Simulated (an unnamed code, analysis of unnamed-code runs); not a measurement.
# Charge state +1 of V_H (site 1) in BeH2 (Ibam)

Wanted: the geometry of V_H (site 1) at charge +1 in BeH2 (Ibam), and the states that it brings. We take a cell of 72 host atoms with 1 H taken out.

Calculated with the unnamed code; plane-wave PAW DFT, PBEsol; relaxation and single points of a defect supercell at fixed charge in a uniform background.

## 1. The structure

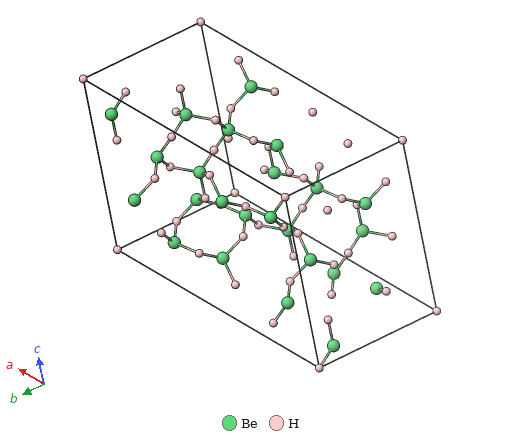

The cell as given, from a free direction (beryllium green, hydrogen pink). Bonds to atoms that aren't drawn are left out. Some periodic images of atoms are drawn too.

The cell holds 71 atoms: 24 Be and 47 H. Cell: a = 11.555 Å, b = 8.530 Å, c = 9.625 Å, α = 78.8°, β = 46.4°, γ = 54.8°. It derives from BeH2 (space group Ibam). Nearest the centre at fractional (0.751, 0.403, 0.338): Be12 at 1.43 Å, Be4 at 1.44 Å, H32 at 2.13 Å, H39 at 2.32 Å, H52 at 2.33 Å, H48 at 2.38 Å, H68 at 2.41 Å, H60 at 2.48 Å. The cell carries charge +1.

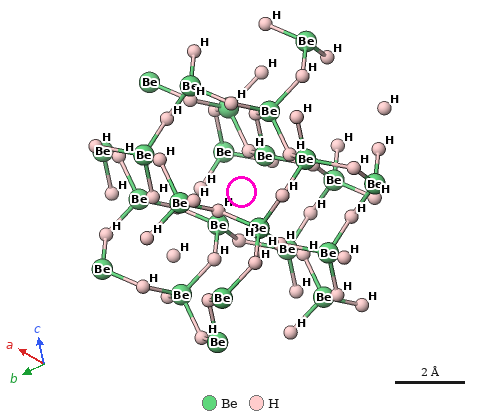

The atoms within 5 Å of the centre. A ring marks the centre wherever it is empty. Bonds to atoms that aren't drawn are left out.

The host's dielectric constants go in as inputs: (3.63, 3.74, 3.59) for the electrons alone, (4.37, 5.16, 5.26) with the ions, from a response run on this crystal (DFPT, PBEsol) at that run's own cell.

The cell's shortest repeat is 8.0 Å.

## 2. Relaxation, PBEsol

Each atom starts 0.03 Å or so off its site in a random direction. Forces are taken at the zone centre alone. The cell holds 1 electron fewer than the neutral one, with a uniform background that keeps it neutral on the whole.

Contents of qp1.relax_smeared/input.yaml:

```yaml
crystal:
  lattice:
    - [0.0, 8.75735955, 7.53777216]
    - [3.99332615, 0.0, 7.53777216]
    - [3.99332615, 8.75735955, 0.0]
  atoms:
    - { symbol: Be, position: [0.125, 0.625, 0.375] }
    - { symbol: Be, position: [0.375, 0.875, 0.625] }
    - { symbol: Be, position: [0.625, 0.125, 0.875] }
    - { symbol: Be, position: [0.875, 0.375, 0.125] }
    - { symbol: Be, position: [0.125, 0.625, 0.875] }
    - { symbol: Be, position: [0.375, 0.875, 0.125] }
    - { symbol: Be, position: [0.625, 0.125, 0.375] }
    - { symbol: Be, position: [0.875, 0.375, 0.625] }
    - { symbol: Be, position: [0.02468412, 0.47531588, 0.64340939] }
    - { symbol: Be, position: [0.27468412, 0.72531588, 0.89340939] }
    - { symbol: Be, position: [0.52468412, 0.97531588, 0.14340939] }
    - { symbol: Be, position: [0.77468412, 0.22531588, 0.39340939] }
    - { symbol: Be, position: [0.14340939, 0.35659061, 0.02468412] }
    - { symbol: Be, position: [0.39340939, 0.60659061, 0.27468412] }
    - { symbol: Be, position: [0.64340939, 0.85659061, 0.52468412] }
    - { symbol: Be, position: [0.89340939, 0.10659061, 0.77468412] }
    - { symbol: Be, position: [0.10659061, 0.89340939, 0.22531588] }
    - { symbol: Be, position: [0.35659061, 0.14340939, 0.47531588] }
    - { symbol: Be, position: [0.60659061, 0.39340939, 0.72531588] }
    - { symbol: Be, position: [0.85659061, 0.64340939, 0.97531588] }
    - { symbol: Be, position: [0.22531588, 0.77468412, 0.60659061] }
    - { symbol: Be, position: [0.47531588, 0.02468412, 0.85659061] }
    - { symbol: Be, position: [0.72531588, 0.27468412, 0.10659061] }
    - { symbol: Be, position: [0.97531588, 0.52468412, 0.35659061] }
    - { symbol: H, position: [0.16190418, 0.99209117, 0.24854513] }
    - { symbol: H, position: [0.41190418, 0.24209117, 0.49854513] }
    - { symbol: H, position: [0.66190418, 0.49209117, 0.74854513] }
    - { symbol: H, position: [0.91190418, 0.74209117, 0.99854513] }
    - { symbol: H, position: [0.00790883, 0.83809582, 0.40254049] }
    - { symbol: H, position: [0.25790883, 0.08809582, 0.65254049] }
    - { symbol: H, position: [0.50790883, 0.33809582, 0.90254049] }
    - { symbol: H, position: [0.75790883, 0.58809582, 0.15254049] }
    - { symbol: H, position: [0.24854513, 0.59745951, 0.66190418] }
    - { symbol: H, position: [0.49854513, 0.84745951, 0.91190418] }
    - { symbol: H, position: [0.74854513, 0.09745951, 0.16190418] }
    - { symbol: H, position: [0.99854513, 0.34745951, 0.41190418] }
    - { symbol: H, position: [0.09745951, 0.74854513, 0.99209117] }
    - { symbol: H, position: [0.34745951, 0.99854513, 0.24209117] }
    - { symbol: H, position: [0.59745951, 0.24854513, 0.49209117] }
    - { symbol: H, position: [0.84745951, 0.49854513, 0.74209117] }
    - { symbol: H, position: [0.21958051, 0.78041949, 0.46069034] }
    - { symbol: H, position: [0.46958051, 0.03041949, 0.71069034] }
    - { symbol: H, position: [0.71958051, 0.28041949, 0.96069034] }
    - { symbol: H, position: [0.96958051, 0.53041949, 0.21069034] }
    - { symbol: H, position: [0.21069034, 0.28930966, 0.46958051] }
    - { symbol: H, position: [0.46069034, 0.53930966, 0.71958051] }
    - { symbol: H, position: [0.71069034, 0.78930966, 0.96958051] }
    - { symbol: H, position: [0.96069034, 0.03930966, 0.21958051] }
    - { symbol: H, position: [0.03041949, 0.46958051, 0.78930966] }
    - { symbol: H, position: [0.28041949, 0.71958051, 0.03930966] }
    - { symbol: H, position: [0.53041949, 0.96958051, 0.28930966] }
    - { symbol: H, position: [0.78041949, 0.21958051, 0.53930966] }
    - { symbol: H, position: [0.03930966, 0.96069034, 0.78041949] }
    - { symbol: H, position: [0.28930966, 0.21069034, 0.03041949] }
    - { symbol: H, position: [0.53930966, 0.46069034, 0.28041949] }
    - { symbol: H, position: [0.78930966, 0.71069034, 0.53041949] }
    - { symbol: H, position: [0.15254049, 0.50145487, 0.25790883] }
    - { symbol: H, position: [0.40254049, 0.75145487, 0.50790883] }
    - { symbol: H, position: [0.65254049, 0.00145487, 0.75790883] }
    - { symbol: H, position: [0.90254049, 0.25145487, 0.00790883] }
    - { symbol: H, position: [0.00145487, 0.65254049, 0.58809582] }
    - { symbol: H, position: [0.25145487, 0.90254049, 0.83809582] }
    - { symbol: H, position: [0.50145487, 0.15254049, 0.08809582] }
    - { symbol: H, position: [0.24209117, 0.41190418, 0.84745951] }
    - { symbol: H, position: [0.49209117, 0.66190418, 0.09745951] }
    - { symbol: H, position: [0.74209117, 0.91190418, 0.34745951] }
    - { symbol: H, position: [0.99209117, 0.16190418, 0.59745951] }
    - { symbol: H, position: [0.08809582, 0.25790883, 0.00145487] }
    - { symbol: H, position: [0.33809582, 0.50790883, 0.25145487] }
    - { symbol: H, position: [0.58809582, 0.75790883, 0.50145487] }
    - { symbol: H, position: [0.83809582, 0.00790883, 0.75145487] }
  host:
    repeats: [1, 1, 1]
    atoms:
      - { symbol: Be, position: [0.125, 0.625, 0.375] }
      - { symbol: Be, position: [0.375, 0.875, 0.625] }
      # ... 70 more atoms of the perfect host
total_charge: 1
basis:
  ecutwfc: 420
  xc_grid: 2
hamiltonian:
  xc: pbesol
kpoints:
  mp_grid: { grid: [1, 1, 1] }
scf:
  occupations: { method: fermi_dirac, width: 0.01 }
  max_iter: 100
output:
  forces: true
  charged_corrections:
    epsilon: [3.63, 3.74, 3.59]
    static_epsilon: [4.37, 5.16, 5.26]
    defect_position: [0.751455, 0.40254, 0.338096]
relax:
  f_tol: 0.01
  max_steps: 80
  random_displacement: { amplitude: 0.03, seed: 4188 }
checkpoint:
  write: "../qp1.relax_smeared.run"
  compress: false
  write_wavefunctions: true
  write_every: 100000
```

The run is started by

```sh
$ dft run input.yaml --threads 4 --pin off --max-ram 7536MiB --backend cpu --events-out ev --progress --plain --runs-dir out
```

Numbers of over 12 decimals in the logs are rounded to 6 here.

The log of the run:

```text
[... repeated set-up lines and file paths are left out, and long positions are rounded to six places ...]
Engine: dft, x86_64-unknown-linux-gnu
Pseudopotentials: kind: paw
Pseudopotential: Be, paw, valence charge 2, recommended cutoff 420 eV (normal), Be.paw
Pseudopotential: H, paw, valence charge 1, recommended cutoff 420 eV (normal), H.paw
Functional definition: PBEsol
  exchange = pbesol_x
  correlation = pbesol_c
Crystal: 71 atoms, lattice volume = 527.207 Å³
Basis set: ecut = 420 eV, 10305 PW (Γ), exchange–correlation on 160×120×144 points (8 copies of the dense FFT grid, shifted against one another)
Bands: 118, of which v1, the nominal top of the filled ones, is band 47 counted from 1 (46 counted from 0)
Symmetry: 1 space group operations
k-points: 1
Non-local potential: Be, projectors of the file, l = 0: 2, l = 1: 2, l = 2: 1
Non-local potential: H, projectors of the file, l = 0: 2, l = 1: 1
PAW form: soft (Blöchl's): semilocal exchange-correlation on the pseudo side does not see the compensation charge
PAW frozen core: Be, regenerated for the run's functional, and the local potential with it (the file was generated under x = pbe(κ = 0.804, μ = 0.219515), c = pbe(β = 0.066725))
PAW one-centre angular grid: Be, 110 points (default); XC on 64 Gauss nodes
PAW one-centre angular grid: H, 110 points (default); XC on 64 Gauss nodes
Initial density: superposition of atomic densities (neutral atoms scaled as one to the charged cell's electrons: chi_scale 0, normalization atom), corrected by the library's trained network
Initial wavefunctions: pseudopotential atomic-orbital guess
Functional: x = pbesol(κ = 0.804, μ = 0.123457), c = pbesol(β = 0.046)
SCF iter   1: F=—  HF=-2904.351281 eV  |F-HF|=—  |Δ(HF+E_count)|=         —  Δρ=8.88e-3  dr2=1.04e0  ethr=1.77e-3  ⟨swp⟩=7.0  Hψ=708  notcnv=0  defer=28
preconditioner: auto → Resta (q_TF=auto, 2.047 Å⁻¹)  ε∞=2.7  [insulator: Δε(μ)=2.296 eV  Ē_g=11.886 eV  σ=0.010 eV  W_gap=1.00  n_scr=78 (ndim 8)  ℏωp=15.7 eV  f_vac=0.000  D(μ)=0.00/eV (n_scr^D=0)  ε∞_Penn≈2.7]
SCF iter   2: F=—  HF=-2904.090105 eV  |F-HF|=—  |Δ(HF+E_count)|=   2.61e-1  Δρ=4.87e-3  dr2=2.10e-1  ethr=1.11e-3  ⟨swp⟩=2.0  Hψ=137  notcnv=0  defer=45
SCF iter   3: F=—  HF=-2904.044857 eV  |F-HF|=—  |Δ(HF+E_count)|=   4.52e-2  Δρ=9.68e-4  dr2=6.56e-3  ethr=2.23e-4  ⟨swp⟩=2.0  Hψ=86  notcnv=0  defer=67
SCF iter   4: F=—  HF=-2904.046155 eV  |F-HF|=—  |Δ(HF+E_count)|=   1.30e-3  Δρ=1.61e-4  dr2=2.05e-4  ethr=6.98e-6  ⟨swp⟩=2.0  Hψ=100  notcnv=0  defer=67
SCF iter   5: F=—  HF=-2904.046427 eV  |F-HF|=—  |Δ(HF+E_count)|=   2.72e-4  Δρ=3.26e-5  dr2=8.16e-6  ethr=2.19e-7  ⟨swp⟩=2.0  Hψ=166  notcnv=0  defer=67
SCF iter   6: F=-2904.046437 eV  HF=-2904.046437 eV  |F-HF|=2.65e-7  |Δ(HF+E_count)|=   1.00e-5  Δρ=7.45e-6  dr2=4.37e-7  ethr=2.66e-9  ⟨swp⟩=4.0  Hψ=250  notcnv=0
SCF 1 converged in 6 iterations: F = -2904.046437 eV  dr2 = 4.37e-7
  greatest PAW one-centre occupation: 0.377 electrons in one spin orbital (limit 2), on the Be atom at site 2 (counted from 0), in its partial waves of l = 0
relax step   1: F+E_penalty+E_count = -2904.04643682 eV  Δ(F+E_penalty+E_count) = +0.000e0 eV  max|allowed force component| = 2.270e0 eV/Å  Δτ_max = 0.0000 Å  (6 SCF iters, dr2 threshold 2.50e-6 eV, accepted)
[... the SCF cycles and remarks between the steps are left out from here to the last step ...]
relax step   2: F+E_penalty+E_count = -2905.09493829 eV  Δ(F+E_penalty+E_count) = -1.049e0 eV  max|allowed force component| = 1.243e0 eV/Å  Δτ_max = 0.1948 Å  (5 SCF iters, dr2 threshold 1.00e-4 eV, accepted)
relax step   3: F+E_penalty+E_count = -2905.67862382 eV  Δ(F+E_penalty+E_count) = -5.837e-1 eV  max|allowed force component| = 6.417e-1 eV/Å  Δτ_max = 0.1949 Å  (6 SCF iters, dr2 threshold 9.65e-5 eV, accepted)
relax step   4: F+E_penalty+E_count = -2905.97622439 eV  Δ(F+E_penalty+E_count) = -2.976e-1 eV  max|allowed force component| = 4.569e-1 eV/Å  Δτ_max = 0.2000 Å  (6 SCF iters, dr2 threshold 1.00e-4 eV, accepted)
relax step   5: F+E_penalty+E_count = -2906.12908556 eV  Δ(F+E_penalty+E_count) = -1.529e-1 eV  max|allowed force component| = 1.904e-1 eV/Å  Δτ_max = 0.1932 Å  (6 SCF iters, dr2 threshold 5.57e-5 eV, accepted)
relax step   6: F+E_penalty+E_count = -2906.15755473 eV  Δ(F+E_penalty+E_count) = -2.847e-2 eV  max|allowed force component| = 8.084e-2 eV/Å  Δτ_max = 0.0929 Å  (5 SCF iters, dr2 threshold 6.29e-6 eV, accepted)
relax step   7: F+E_penalty+E_count = -2906.13996919 eV  Δ(F+E_penalty+E_count) = +1.759e-2 eV  max|allowed force component| = 2.790e-1 eV/Å  Δτ_max = 0.2000 Å  (6 SCF iters, dr2 threshold 1.13e-6 eV, rejected (line search))
relax step   8: F+E_penalty+E_count = -2906.18035473 eV  Δ(F+E_penalty+E_count) = -2.280e-2 eV  max|allowed force component| = 4.314e-2 eV/Å  Δτ_max = 0.0978 Å  (6 SCF iters, accepted)
relax step   9: F+E_penalty+E_count = -2906.18967736 eV  Δ(F+E_penalty+E_count) = -9.323e-3 eV  max|allowed force component| = 7.543e-2 eV/Å  Δτ_max = 0.0985 Å  (6 SCF iters, dr2 threshold 3.36e-7 eV, accepted)
relax step  10: F+E_penalty+E_count = -2906.19592084 eV  Δ(F+E_penalty+E_count) = -6.243e-3 eV  max|allowed force component| = 7.274e-2 eV/Å  Δτ_max = 0.0541 Å  (5 SCF iters, dr2 threshold 1.62e-6 eV, accepted)
relax step  11: F+E_penalty+E_count = -2906.19962047 eV  Δ(F+E_penalty+E_count) = -3.700e-3 eV  max|allowed force component| = 2.538e-2 eV/Å  Δτ_max = 0.0462 Å  (5 SCF iters, dr2 threshold 4.92e-6 eV, accepted)
relax step  12: F+E_penalty+E_count = -2906.20027210 eV  Δ(F+E_penalty+E_count) = -6.516e-4 eV  max|allowed force component| = 1.206e-2 eV/Å  Δτ_max = 0.0257 Å  (5 SCF iters, accepted)
SCF iter   1: F=—  HF=-2906.201518 eV  |F-HF|=—  |Δ(HF+E_count)|=         —  Δρ=1.05e-3  dr2=3.71e-3  ethr=3.75e-5  ⟨swp⟩=5.0  Hψ=334  notcnv=0  defer=63
SCF iter   2: F=—  HF=-2906.200790 eV  |F-HF|=—  |Δ(HF+E_count)|=   7.28e-4  Δρ=5.38e-4  dr2=9.69e-4  ethr=3.95e-6  ⟨swp⟩=1.0  Hψ=136  notcnv=0  defer=66
SCF iter   3: F=—  HF=-2906.200524 eV  |F-HF|=—  |Δ(HF+E_count)|=   2.66e-4  Δρ=1.61e-5  dr2=1.48e-6  ethr=1.03e-6  ⟨swp⟩=2.0  Hψ=99  notcnv=0  defer=66
SCF iter   4: F=—  HF=-2906.200586 eV  |F-HF|=—  |Δ(HF+E_count)|=   6.25e-5  Δρ=4.61e-6  dr2=1.12e-7  ethr=1.06e-10  ⟨swp⟩=4.0  Hψ=263  notcnv=0
SCF iter   5: F=-2906.200586 eV  HF=-2906.200586 eV  |F-HF|=7.39e-9  |Δ(HF+E_count)|=   1.08e-7  Δρ=7.15e-7  dr2=4.34e-9  ethr=1.06e-10  ⟨swp⟩=4.0  Hψ=217  notcnv=0
SCF 13 converged in 5 iterations: F = -2906.200586 eV  dr2 = 4.34e-9
relax step  13: F+E_penalty+E_count = -2906.20058642 eV  Δ(F+E_penalty+E_count) = -3.143e-4 eV  max|allowed force component| = 7.973e-3 eV/Å  Δτ_max = 0.0207 Å  (5 SCF iters, accepted)
NSCF: frozen V_eff on 1 k-points
the band table was solved once a step of the walk had ended and its energy, with any forces and stress, was formed, with the checks that follow a solve (659 applications of the Hamiltonian). They found nothing against the state; [...]
SCF converged after 5 iterations
Free energy (F): -2906.200586 eV
Harris-Foulkes:  -2906.200586 eV  (|F-HF|=7.39e-9)
Internal energy: -2906.200586 eV  (E = F + TS)
E sigma→0 (E₀):  -2906.200586 eV
Fermi energy:    1.339320 eV
--- Per-component energies (eV) ---
  E_band       = -332.073174
  E_kinetic    = 1115.741180
  E_local      = -1053.994419  (includes V_loc(G=0)·N_el)
  E_nonlocal   = 182.790793
  E_hartree    = 250.432360
  E_xc         = -866.087456
  E_vxc        = -1013.856238  (∫ρ·V_xc dr)
  E_paw        = -1397.712406  (= ΣΔE_a)
  E_vpaw       = -63.559030  (= ΣTr[D̂ρ^β])
  E_aug_tail   = -0.060533  (compensation charges beyond the density's cutoff)
  E_ewald      = -1137.538858
  E_core_change = 0.228752  (= ΣΔE_core)
  E_smearing   = -0.000000  (= −TS)
  E_closure    = -0.000000  (closes the sum)
  E_deformation_potential = 9.030537  (in the stress; not in F)
  Σ components = -2906.200586   (vs F -2906.200586, Δ=0.00e0)
--- Forces (eV/Å), atoms counted from 1 ---
  atom   1  Be     0.00298371    -0.00027424     0.00244602
  atom   2  Be     0.00039531     0.00066155    -0.00013084
  [... 1 atom left out ...]
  atom   4  Be    -0.00569587    -0.00112031    -0.00326744
  [... 7 atoms left out ...]
  atom  12  Be    -0.00318680    -0.00300714    -0.00121539
  [... 19 atoms left out ...]
  atom  32  H      0.00155354    -0.00004389     0.00044984
  [... 6 atoms left out ...]
  atom  39  H      0.00171511    -0.00238195     0.00211014
  [... 6 atoms left out ...]
  atom  46  H      0.00140071    -0.00091666     0.00129417
  [... 1 atom left out ...]
  atom  48  H     -0.00186936     0.00251797     0.00688184
  [... 3 atoms left out ...]
  atom  52  H     -0.00525050    -0.00101329    -0.00043113
  [... 7 atoms left out ...]
  atom  60  H      0.00198907     0.00057295    -0.00142077
  [... 7 atoms left out ...]
  atom  68  H      0.00163561     0.00134489    -0.00109064
  [... 1 atom left out ...]
  atom  70  H     -0.00002244     0.00232089     0.00259731
  [... 1 atom left out ...]
  max |Σ_I F_I| component: 1.29e-5 eV/Å
--- Charged-cell corrections in eV (Makov–Payne, q = +1.000 e, ε = [4.370, 5.160, 5.260]) ---
  F (periodic)     = -2906.200586  (uncorrected; the corrections below are reported, never added to it)
  E_corr1          = +0.519439  (monopole, q²α_M/2ε̄L, of the cell on which ε is isotropic)
  F Makov-Payne    = -2905.681147  (F + E_corr1; no measured alignment; for a localised charge, not one spread in a band: unchecked)
  no potential alignment in this run, which stands beside a crystal: run the host's input off dft write-host-input, and read the two finished runs by dft place-levels (neither reads a slab, a wire or a sheet, whose cell leaves a vacuum)
--- Band table (eV) ---
  k-point 0: bands = ["-8.1732", "-7.0254", "-6.6153", "-6.4733", [... 110 left out ...] "12.1421", "12.2339", "12.3871", "12.5084"]
--- Relaxed structure (13 steps of the walk, 12 accepted, 0 SCFs on fresh bases) ---
  F+E_penalty+E_count = -2906.20058642 eV   max|allowed force component| = 7.973e-3 eV/Å
  atoms:
    - { symbol: Be, position: [0.104531, 0.642247, 0.387836] }
    - { symbol: Be, position: [0.378744, 0.869709, 0.618578] }
    [... 1 atom left out ...]
    - { symbol: Be, position: [0.926192, 0.389104, 0.011101] }
    [... 7 atoms left out ...]
    - { symbol: Be, position: [0.807408, 0.111468, 0.431535] }
    [... 19 atoms left out ...]
    - { symbol: H, position: [0.759232, 0.595781, 0.148282] }
    [... 6 atoms left out ...]
    - { symbol: H, position: [0.615572, 0.214179, 0.505296] }
    [... 6 atoms left out ...]
    - { symbol: H, position: [0.473306, 0.533809, 0.705756] }
    [... 1 atom left out ...]
    - { symbol: H, position: [0.970904, 0.060709, 0.215094] }
    [... 3 atoms left out ...]
    - { symbol: H, position: [0.798909, 0.223019, 0.532993] }
    [... 7 atoms left out ...]
    - { symbol: H, position: [0.893655, 0.261704, -0.004855] }
    [... 7 atoms left out ...]
    - { symbol: H, position: [0.082369, 0.262077, 0.002507] }
    [... 1 atom left out ...]
    - { symbol: H, position: [0.592440, 0.752127, 0.490389] }
    [... 1 atom left out ...]
```

Elapsed: 34 s, on 4 threads of Intel Xeon Platinum 8375C at 2.90GHz (Ice Lake), shared host; peak memory 0.65 GiB; 93 s of CPU time.

The steps of the relaxation:

```tsv
step	energy less that of the first step (eV)	largest force component (eV/Å)
1	0.0000	2.2696
2	-1.0485	1.2427
3	-1.6322	0.6417
4	-1.9298	0.4569
5	-2.0826	0.1904
6	-2.1111	0.0808
7	-2.0935	0.2790
8	-2.1339	0.0431
9	-2.1432	0.0754
10	-2.1495	0.0727
11	-2.1532	0.0254
12	-2.1538	0.0121
13	-2.1541	0.0080
```

Relaxation step 7 was tried and not accepted.

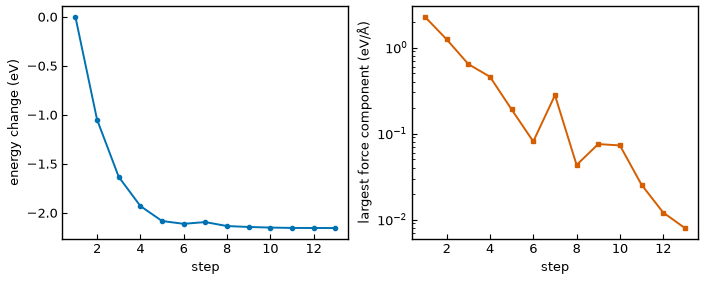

Energy and largest force along the relaxation.

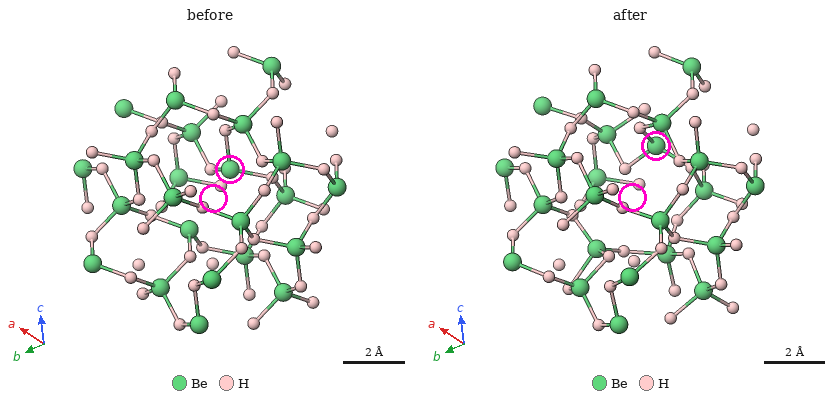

Before and after: the atoms that start within 5 Å of the centre. Be12, which moves most, is ringed if it is among them. A ring with no atom in it marks the empty centre. Bonds to atoms that aren't drawn are left out.

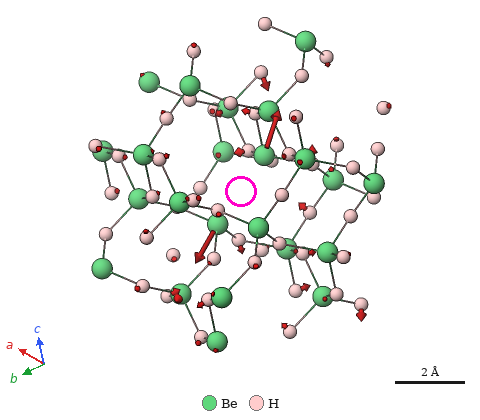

Displacements in the relaxation from the typed sites near the centre, exaggerated, the mean shift taken out; the longest in the cell stands for 0.92 Å. A ring marks the centre wherever it is empty. Bonds to atoms that aren't drawn are left out.

The atoms that moved most (Å, from the sites as typed, ahead of the random displacement, the mean shift of all atoms taken out):

```tsv
atom	dx	dy	dz	length
Be12	-0.301	0.619	-0.612	0.921
Be4	-0.397	-0.550	0.492	0.838
H29	0.095	-0.302	0.014	0.317
H39	-0.083	0.273	-0.123	0.311
H69	0.142	-0.227	0.124	0.295
H48	0.069	0.049	0.238	0.252
H35	0.037	0.189	0.121	0.227
Be20	0.182	-0.037	0.126	0.225
```

The largest force component ends at 0.0080 eV/Å, within the tolerance of 0.01 eV/Å. The energy fell by 2.15 eV, counted from the randomly displaced start.

Neighbours of the ideal centre at the end:

```tsv
atom	distance (Å)
H32	2.199
H48	2.238
Be4	2.259
Be12	2.340
H52	2.345
H68	2.383
H46	2.410
H39	2.461
H70	2.467
```

(Part 1 of 2 ends here.)

[Logs are printed without paths, hosts, clocks, repeated set-up lines and the standing remarks that a program may print on its own settings, such as how far it seeks lower states.]

[Hosts, paths, dates, database ids (printed as entryN), source tags and the programs' standing remarks are cut or masked in the printed files.]

[A defect's name tells the site on which it was built; relaxed atoms can leave that site.]

[For some hosts the program warned that the k-mesh of the response run may be too coarse for force constants and the static dielectric constant; such warnings are not shown here.]
